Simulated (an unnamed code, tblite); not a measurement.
**Ti(OPh)F3 (C6H5F3OTi): charged states by level of theory**

What does removing or adding an electron cost or gain for Ti(OPh)F3 (C6H5F3OTi)? Each charged state is run at several levels.

The runs use the unnamed code, Gaussian basis; as each input shows.

Plan: charge +1 doublet, at the geometry of the singlet (PBE0-D4/def2-TZVP, PBE-D4/def2-TZVP, r2SCAN0-D4/def2-TZVP); charge -1 doublet, at the geometry of the singlet (PBE0-D4/def2-TZVP, PBE-D4/def2-TZVP, r2SCAN0-D4/def2-TZVP); the starting singlet's energies come from earlier runs.

## Step 1: The relaxed structure

The singlet was relaxed beforehand with PBE-D4/def2-SVP.

16 atoms, charge 0, spin multiplicity 1.

Atoms are counted from 1 here; the program's logs count them from 0.

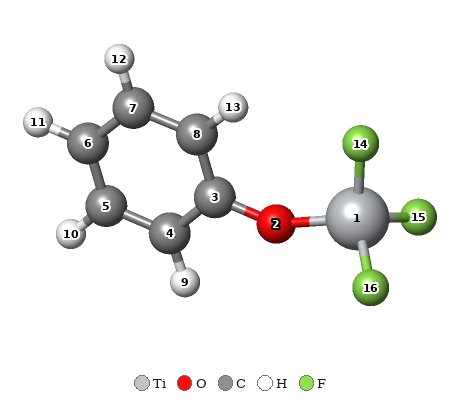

The geometry (titanium light grey, oxygen red, carbon grey, hydrogen white, fluorine green); atoms are numbered from 1 in the order of the file.

Formally the metal is d0. No spin-orbit coupling is included.

## Step 2: Charge +1 doublet at the fixed geometry, PBE0-D4/def2-TZVP

Input file in.yaml:

```yaml
crystal:
  periodic: [false, false, false]
  atoms:
    - {symbol: Ti, position_ang: [-1.207372, -1.567249, -2.491572]}
    - {symbol: O, position_ang: [-0.878611, -1.038867, -0.822456]}
    - {symbol: C, position_ang: [-0.225620, -0.239059, 0.061978]}
    - {symbol: C, position_ang: [-0.539259, -0.333215, 1.431534]}
    - {symbol: C, position_ang: [0.132389, 0.489956, 2.345639]}
    - {symbol: C, position_ang: [1.108406, 1.398778, 1.904247]}
    - {symbol: C, position_ang: [1.412805, 1.484296, 0.535134]}
    - {symbol: C, position_ang: [0.751232, 0.669577, -0.392589]}
    - {symbol: H, position_ang: [-1.304797, -1.052685, 1.755487]}
    - {symbol: H, position_ang: [-0.110750, 0.418572, 3.416700]}
    - {symbol: H, position_ang: [1.633032, 2.040410, 2.627606]}
    - {symbol: H, position_ang: [2.175309, 2.195193, 0.181884]}
    - {symbol: H, position_ang: [0.976705, 0.720793, -1.468425]}
    - {symbol: F, position_ang: [-0.106494, -0.702938, -3.553095]}
    - {symbol: F, position_ang: [-2.868419, -1.185197, -2.910725]}
    - {symbol: F, position_ang: [-0.948567, -3.298365, -2.621356]}
basis:
  gaussian: {orbitals: def2-TZVP}
total_charge: 1
magnetization: {spin_polarized: true, initial_magnetization: 1}
hamiltonian: {xc: pbe0, dispersion: d4}
scf: {omitted_lower_state_checks: [starts]}
output: {orbitals: {seedname: orbitals}}
```

Run with:

```console
$ dft run in.yaml --threads 4 --pin off --events-out ev --progress --plain --max-ram 6963MiB
```

The program printed:

```text
Functional definition: PBE0
  name "PBE0"
  cite "Adamo & Barone, J. Chem. Phys. 110, 6158 (1999) doi:10.1063/1.478522"
  cite "Perdew, Burke & Ernzerhof, Phys. Rev. Lett. 77, 3865 (1996) doi:10.1103/PhysRevLett.77.3865"
  parent pbe
  parameter a = 0.25
  parameter kappa = 0.804
  parameter beta = 0.06672455060314922
  exchange = (1 - a)*pbe_x(kappa = kappa, mu = beta*pi^2/3) + a*exact_x
  correlation = pbe_c(beta = beta)
these checks for a lower state are left out or cut short: starts
2385 factors; their error is unknown
mean field evaluation 1: about -39578.3089 eV, gradient 7.8e1 eV
mean field evaluation 2: about -39330.6842 eV, gradient 3.3e2 eV
mean field evaluation 4: about -39597.4787 eV, gradient 1.9e1 eV
mean field evaluation 8: about -39598.6200 eV, gradient 2.6e-1 eV
mean field evaluation 16: about -39598.7683 eV, gradient 1.3e-2 eV
mean field evaluation 32: about -39598.7683 eV, gradient 8.5e-5 eV
mean field -39598.76825479 eV, -1455.2278923545 hartree, gradient 2.1e-5 eV, S^2 0.767423; 0 other end points of the search recorded, 0 dependent functions left out
reference -39598.76830202 eV, -1455.2278940902 hartree; 49, 48 occupied and 336, 337 virtual orbitals, 2385 factors
Total energy: -39599.15143228 eV, -1455.2419738675 hartree
Checks for a lower state left out: starts
```

Wall time 80 s (4 threads of Arm Neoverse V1, shared host); peak memory 2.2 GiB.

From the report: HOMO -13.04 eV, LUMO -10.56 eV (over both spins); ⟨S²⟩ 0.767 (pure: 0.75).

## Step 3: Charge +1 doublet at the fixed geometry, PBE-D4/def2-TZVP

start.molden holds the orbitals of an earlier run on this state, given as this run's starting guess.

in.yaml, as its differences from that of step 2:

```diff
@@ -20,6 +20,6 @@
 basis:
-  gaussian: {orbitals: def2-TZVP}
+  gaussian: {orbitals: def2-TZVP, initial_orbitals: start.molden}
 total_charge: 1
 magnetization: {spin_polarized: true, initial_magnetization: 1}
-hamiltonian: {xc: pbe0, dispersion: d4}
+hamiltonian: {xc: pbe, dispersion: d4}
 scf: {omitted_lower_state_checks: [starts]}
```

The command is unchanged.

The program printed:

```text
Functional definition: PBE
  name "PBE"
  cite "Perdew, Burke & Ernzerhof, Phys. Rev. Lett. 77, 3865 (1996) doi:10.1103/PhysRevLett.77.3865"
  parent pbe
  parameter kappa = 0.804
  parameter beta = 0.06672455060314922
  exchange = pbe_x(kappa = kappa, mu = beta*pi^2/3)
  correlation = pbe_c(beta = beta)
these checks for a lower state are left out or cut short: starts
2332 factors; their error is unknown
mean field evaluation 1: about -39598.4248 eV, gradient 1.1e1 eV
mean field evaluation 2: about -39598.8034 eV, gradient 4.0e-1 eV
mean field evaluation 4: about -39598.7464 eV, gradient 5.3e-1 eV
mean field evaluation 8: about -39598.7472 eV, gradient 1.7e-5 eV
mean field -39598.74723725 eV, -1455.2271199740 hartree, gradient 3.4e-5 eV, S^2 0.755314; 0 other end points of the search recorded, 0 dependent functions left out
reference -39598.74730304 eV, -1455.2271223919 hartree; 49, 48 occupied and 336, 337 virtual orbitals, 2332 factors
Total energy: -39599.19650290 eV, -1455.2436301821 hartree
Checks for a lower state left out: starts
```

Run time: 18 s. Hardware: 4 threads of Arm Neoverse V1, shared host; peak memory 0.95 GiB.

From the report: HOMO -11.98 eV, LUMO -11.33 eV (over both spins); ⟨S²⟩ 0.755 (pure: 0.75).

## Step 4: Charge +1 doublet at the fixed geometry, r2SCAN0-D4/def2-TZVP

in.yaml, as its differences from that of step 3:

```diff
@@ -23,3 +23,3 @@
 magnetization: {spin_polarized: true, initial_magnetization: 1}
-hamiltonian: {xc: pbe, dispersion: d4}
+hamiltonian: {xc: {name: r2SCAN0}, dispersion: d4}
 scf: {omitted_lower_state_checks: [starts]}
```

Same command.

The program printed, cut to the lines that bear on the results:

```text
Functional definition: r2SCAN0
  name "r2SCAN0"
  cite "Bursch, Neugebauer, Ehlert & Grimme, J. Chem. Phys. 156, 134105 (2022) doi:10.1063/5.0086040"
  cite "Furness, Kaplan, Ning, Perdew & Sun, J. Phys. Chem. Lett. 11, 8208 (2020) doi:10.1021/acs.jpclett.0c02405"
  cite "Furness, Kaplan, Ning, Perdew & Sun, J. Phys. Chem. Lett. 11, 9248 (2020) doi:10.1021/acs.jpclett.0c03077"
  parent r2scan
[...]
2385 factors; their error is unknown
[...]
mean field -39610.03990283 eV, -1455.6421177795 hartree, gradient 1.7e-5 eV, S^2 0.786339; 0 other end points of the search recorded, 0 dependent functions left out
reference -39610.03991905 eV, -1455.6421183759 hartree; 49, 48 occupied and 336, 337 virtual orbitals, 2385 factors
Total energy: -39610.17856163 eV, -1455.6472133964 hartree
Checks for a lower state left out: starts
```

Run time: 3.1 min. Hardware: 4 threads of Arm Neoverse V1, shared host; peak memory 2.4 GiB.

HOMO -13.20 eV, LUMO -10.44 eV (over both spins); ⟨S²⟩ 0.786 (pure: 0.75).

## Step 5: Vertical ionisation energy

Charged state less starting state, singlet to doublet; the starting state's energies are those of its earlier runs.

| level | vertical ionisation energy (eV) | time |
| --- | --- | --- |
| PBE-D4/def2-TZVP | +8.79 | 27 s |
| PBE0-D4/def2-TZVP | +8.89 | 95 s |
| r2SCAN0-D4/def2-TZVP | +8.88 | 3.6 min |

Times add the two runs; a level without a time comes out of a correlated run.

Beside −ε(HOMO) of the starting state:

| level | −ε(HOMO) (eV) | by difference (eV) | mismatch (eV) |
| --- | --- | --- | --- |
| PBE-D4/def2-TZVP | 6.20 | 8.79 | -2.59 |
| PBE0-D4/def2-TZVP | 7.18 | 8.89 | -1.72 |
| r2SCAN0-D4/def2-TZVP | 7.30 | 8.88 | -1.58 |

## Step 6: Charge -1 doublet at the fixed geometry, PBE0-D4/def2-TZVP

in.yaml, as its differences from that of step 4:

```diff
@@ -20,6 +20,6 @@
 basis:
-  gaussian: {orbitals: def2-TZVP, initial_orbitals: start.molden}
-total_charge: 1
+  gaussian: {orbitals: def2-TZVP}
+total_charge: -1
 magnetization: {spin_polarized: true, initial_magnetization: 1}
-hamiltonian: {xc: {name: r2SCAN0}, dispersion: d4}
+hamiltonian: {xc: pbe0, dispersion: d4}
 scf: {omitted_lower_state_checks: [starts]}
```

Launched as before.

The program printed, cut to the lines that bear on the results:

```text
Functional definition: PBE0
  name "PBE0"
  cite "Adamo & Barone, J. Chem. Phys. 110, 6158 (1999) doi:10.1063/1.478522"
  cite "Perdew, Burke & Ernzerhof, Phys. Rev. Lett. 77, 3865 (1996) doi:10.1103/PhysRevLett.77.3865"
  parent pbe
[...]
2385 factors; their error is unknown
[...]
mean field -39608.52281300 eV, -1455.5863657566 hartree, gradient 6.8e-6 eV, S^2 0.755021; 0 other end points of the search recorded, 0 dependent functions left out
reference -39608.52286743 eV, -1455.5863677568 hartree; 50, 49 occupied and 335, 336 virtual orbitals, 2385 factors
Total energy: -39608.96189701 eV, -1455.6025017966 hartree
Checks for a lower state left out: starts
```

Run time: 3.3 min. Hardware: 4 threads of Arm Neoverse V1, shared host; peak memory 2.3 GiB.

HOMO 1.04 eV, LUMO 3.08 eV (over both spins); ⟨S²⟩ 0.755 (pure: 0.75). Doubts: highest occupied level lies above zero.

## Step 7: Charge -1 doublet at the fixed geometry, PBE-D4/def2-TZVP

in.yaml, as its differences from that of step 6:

```diff
@@ -20,6 +20,6 @@
 basis:
-  gaussian: {orbitals: def2-TZVP}
+  gaussian: {orbitals: def2-TZVP, initial_orbitals: start.molden}
 total_charge: -1
 magnetization: {spin_polarized: true, initial_magnetization: 1}
-hamiltonian: {xc: pbe0, dispersion: d4}
+hamiltonian: {xc: pbe, dispersion: d4}
 scf: {omitted_lower_state_checks: [starts]}
```

The command is unchanged.

The program printed:

```text
Functional definition: PBE
  name "PBE"
  cite "Perdew, Burke & Ernzerhof, Phys. Rev. Lett. 77, 3865 (1996) doi:10.1103/PhysRevLett.77.3865"
  parent pbe
  parameter kappa = 0.804
  parameter beta = 0.06672455060314922
  exchange = pbe_x(kappa = kappa, mu = beta*pi^2/3)
  correlation = pbe_c(beta = beta)
these checks for a lower state are left out or cut short: starts
2332 factors; their error is unknown
mean field evaluation 1: about -39607.5675 eV, gradient 1.1e1 eV
mean field evaluation 2: about -39608.0388 eV, gradient 7.0e-1 eV
mean field evaluation 4: about -39608.0083 eV, gradient 5.3e-1 eV
mean field evaluation 8: about -39608.0092 eV, gradient 1.5e-4 eV
mean field evaluation 16: about -39608.0092 eV, gradient 4.0e-6 eV
mean field -39608.00918402 eV, -1455.5674902397 hartree, gradient 4.0e-6 eV, S^2 0.752820; 0 other end points of the search recorded, 0 dependent functions left out
reference -39608.00925812 eV, -1455.5674929630 hartree; 50, 49 occupied and 335, 336 virtual orbitals, 2332 factors
Total energy: -39608.52384391 eV, -1455.5864036421 hartree
Checks for a lower state left out: starts
```

Run time: 20 s. Hardware: 4 threads of Arm Neoverse V1, shared host; peak memory 0.95 GiB.

From the report: HOMO 2.22 eV, LUMO 2.53 eV (over both spins); ⟨S²⟩ 0.753 (pure: 0.75). Doubts: highest occupied level lies above zero.

## Step 8: Charge -1 doublet at the fixed geometry, r2SCAN0-D4/def2-TZVP

in.yaml, as its differences from that of step 7:

```diff
@@ -23,3 +23,3 @@
 magnetization: {spin_polarized: true, initial_magnetization: 1}
-hamiltonian: {xc: pbe, dispersion: d4}
+hamiltonian: {xc: {name: r2SCAN0}, dispersion: d4}
 scf: {omitted_lower_state_checks: [starts]}
```

Launched as before.

The program printed, cut to the lines that bear on the results:

```text
Functional definition: r2SCAN0
  name "r2SCAN0"
  cite "Bursch, Neugebauer, Ehlert & Grimme, J. Chem. Phys. 156, 134105 (2022) doi:10.1063/5.0086040"
  cite "Furness, Kaplan, Ning, Perdew & Sun, J. Phys. Chem. Lett. 11, 8208 (2020) doi:10.1021/acs.jpclett.0c02405"
  cite "Furness, Kaplan, Ning, Perdew & Sun, J. Phys. Chem. Lett. 11, 9248 (2020) doi:10.1021/acs.jpclett.0c03077"
  parent r2scan
[...]
2385 factors; their error is unknown
[...]
mean field -39619.96386173 eV, -1456.0068165427 hartree, gradient 8.3e-6 eV, S^2 0.756390; 0 other end points of the search recorded, 0 dependent functions left out
reference -39619.96388373 eV, -1456.0068173508 hartree; 50, 49 occupied and 335, 336 virtual orbitals, 2385 factors
Total energy: -39620.12375303 eV, -1456.0126924395 hartree
Checks for a lower state left out: starts
```

Run time: 3.9 min. Hardware: 4 threads of Arm Neoverse V1, shared host; peak memory 2.5 GiB.

From the report: HOMO 0.78 eV, LUMO 3.10 eV (over both spins); ⟨S²⟩ 0.756 (pure: 0.75). Doubts: highest occupied level lies above zero.

## Step 9: Vertical electron affinity

Starting state less charged state (positive: the electron is bound), singlet to doublet; the starting state's energies are those of its earlier runs.

| level | vertical electron affinity (eV) | time |
| --- | --- | --- |
| PBE-D4/def2-TZVP | +0.53 | 29 s |
| PBE0-D4/def2-TZVP | +0.92 | 3.6 min |
| r2SCAN0-D4/def2-TZVP | +1.07 | 4.4 min |

Times add the two runs; a level without a time comes out of a correlated run.

Beside −ε(LUMO) of the starting state:

| level | −ε(LUMO) (eV) | by difference (eV) | mismatch (eV) |
| --- | --- | --- | --- |
| PBE-D4/def2-TZVP | 3.51 | 0.53 | +2.97 |
| PBE0-D4/def2-TZVP | 2.69 | 0.92 | +1.77 |
| r2SCAN0-D4/def2-TZVP | 2.69 | 1.07 | +1.62 |

## Step 10: Outcome

| quantity | value |
| --- | --- |
| vertical ionisation energy, functionals in def2-TZVP | 8.79 (PBE-D4) to 8.89 eV (PBE0-D4) |
| vertical electron affinity, functionals in def2-TZVP | 0.53 (PBE-D4) to 1.07 eV (r2SCAN0-D4) |

What this shows: The vertical ionisation energy spans 8.79 to 8.89 eV over the functionals. −ε(HOMO) misses the level's own difference by -1.58 eV at best (r2SCAN0-D4) and -2.59 eV at worst (PBE-D4). The vertical electron affinity spans 0.53 to 1.07 eV over the functionals. The anion's highest level lies above zero where self-interaction lifts it, so diffuse functions weigh on these values. −ε(LUMO) misses the level's own difference by +1.62 eV at best (r2SCAN0-D4) and +2.97 eV at worst (PBE-D4). The charged states' spins were chosen beforehand and needn't be their lowest.

The anion's highest level is positive in at least one run, so there the basis alone may hold the extra electron.
